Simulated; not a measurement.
# Sb: a phonon dispersion with imaginary modes

Sb in the cubic space group Im3̄m, with a = 3.729 Å. The plot shows phonons computed with PBEsol by density-functional perturbation theory on 4 × 4 × 4 wavevectors (a plane-wave cutoff of 420 eV and 16 × 16 × 16 k-points), at the computed lattice constants.

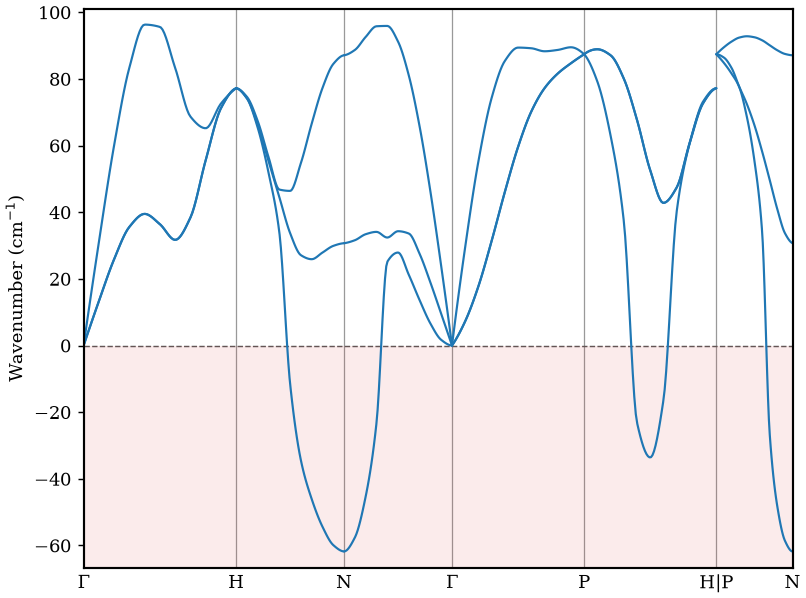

Imaginary frequencies are drawn below zero, as usual. One branch dips below zero; the softest mode has 61.8i cm⁻¹, at N. In the harmonic approximation the energy therefore falls when the atoms are displaced along that mode, so this structure of Sb isn't a minimum of the energy with PBEsol. Interpolated over the whole Brillouin zone, roughly 12 % of the modes are imaginary. Whether the structure survives at higher temperature isn't settled by this: that takes anharmonic calculations.

Sb normally takes another structure (R3̄m).

The underlying crystal structure is not the ambient form of Sb, or its cell was measured under non-ambient conditions.

The run (DFPT phonons, PBEsol, Sb, 1 atom, k-mesh 16×16×16, cutoff 420 eV, q-mesh 4×4×4) took 2.4 min on 4 threads of Arm Neoverse V2, shared host.
